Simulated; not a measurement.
**Run report: Si$_{2}$H$_{4}$Cl (charge +1), single-point calculation**

- system: Si$_{2}$H$_{4}$Cl, charge +1, SMILES [SiH2+][SiH2]Cl
- method: RKS wB97M-V/def2-TZVPP

The geometry is a minimum found at another level. The geometry comes from this level: PBE0-D4/def2-TZVP.

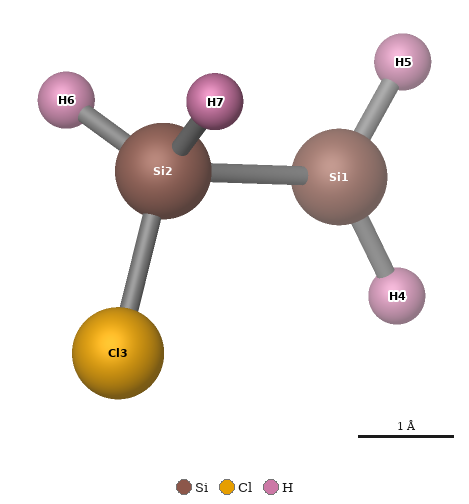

The structure (ball-and-stick view, seen at a tilt; atoms are numbered from 1 in the order of the input).

Input
```yaml
crystal:
  periodic: [false, false, false]
  atoms:
    - {symbol: Si, position_ang: [-1.071842, 0.209472, -0.707375]}
    - {symbol: Si, position_ang: [0.920619, -0.056114, 0.570400]}
    - {symbol: Cl, position_ang: [0.945031, -1.977320, 1.160788]}
    - {symbol: H, position_ang: [-2.039017, -0.883078, -0.959089]}
    - {symbol: H, position_ang: [-1.479532, 1.487191, -1.337978]}
    - {symbol: H, position_ang: [0.741476, 0.919147, 1.668592]}
    - {symbol: H, position_ang: [1.983265, 0.300702, -0.395338]}
basis:
  gaussian: {orbitals: def2-TZVPP}
total_charge: 1
hamiltonian: {xc: {name: wB97M-V}}
```

Run on 2 threads of Arm Neoverse N1, 23 GiB of memory available, shared host.

Launch command:
```bash
dft run in.yaml --threads 2 --pin off --events-out ev --progress --plain --max-ram 4352MiB
```

Output
```
Functional definition: wB97M-V
  name "wB97M-V"
  cite "Mardirossian & Head-Gordon, J. Chem. Phys. 144, 214110 (2016) doi:10.1063/1.4952647"
  cite "Becke, J. Chem. Phys. 107, 8554 (1997) doi:10.1063/1.475007"
  cite "Vydrov & Van Voorhis, J. Chem. Phys. 133, 244103 (2010) doi:10.1063/1.3521275"
  # Of w^i u^j: cxij and so on, Table III.
  parameter omega = 0.3/bohr
  parameter cx = 0.15
  parameter cx01 = 1.007
  parameter cx10 = 0.259
  parameter css00 = 0.443
  parameter css04 = -1.437
  parameter css10 = -4.535
  parameter css20 = -3.390
  parameter css43 = 4.278
  parameter cos00 = 1.000
  parameter cos10 = 1.358
  parameter cos20 = 2.924
  parameter cos21 = -8.812
  parameter cos60 = -1.390
  parameter cos61 = 9.142
  parameter b = 6.0
  parameter c = 0.01
  gx(w, u) = 1 - cx + cx01*u + cx10*w
  gss(w, u) = css00 + css04*u^4 + css10*w + css20*w^2 + css43*w^4*u^3
  gos(w, u) = cos00 + cos10*w + (cos20 + cos21*u)*w^2 + (cos60 + cos61*u)*w^6
  exchange = spin_sum(e_x_unif_sr(omega)*gx(b97_w, b97_u_x)) + cx*exact_x_sr(omega) + exact_x_lr(omega)
  correlation = spin_sum(e_c_pw_mod_same_spin*gss(b97_w, b97_u_same))
      + integral(e_c_pw_mod_opposite_spin*gos(b97_w_opposite, b97_u_opposite)) + vv10(b, c)
1128 factors; their error is unknown
229 factors; integrals over basis functions are off by at most 2.8e-5 eV
mean field evaluation 1: about -28332.2891 eV, gradient 2.4e1 eV
mean field evaluation 2: about -28333.3887 eV, gradient 1.7e1 eV
mean field evaluation 4: about -28333.8952 eV, gradient 6.8e-1 eV
mean field evaluation 8: about -28333.9234 eV, gradient 1.7e-1 eV
mean field evaluation 16: about -28333.9235 eV, gradient 1.4e-5 eV
mean field -28333.92347282 eV, -1041.2524822029 hartree, gradient 1.4e-5 eV, S^2 0.000000; 0 other end points of the search recorded, 0 dependent functions left out
reference -28333.92352415 eV, -1041.2524840895 hartree; 24, 24 occupied and 158, 158 virtual orbitals, 1128 factors
Total energy: -28333.92352415 eV, -1041.2524840895 hartree
```

Summary

- outcome: converged
- total energy: −28333.9235 eV
- SCF solution under orbital rotations: stable
- wall time: 14 s (CPU time 26 s)
- peak memory: 0.4 GiB
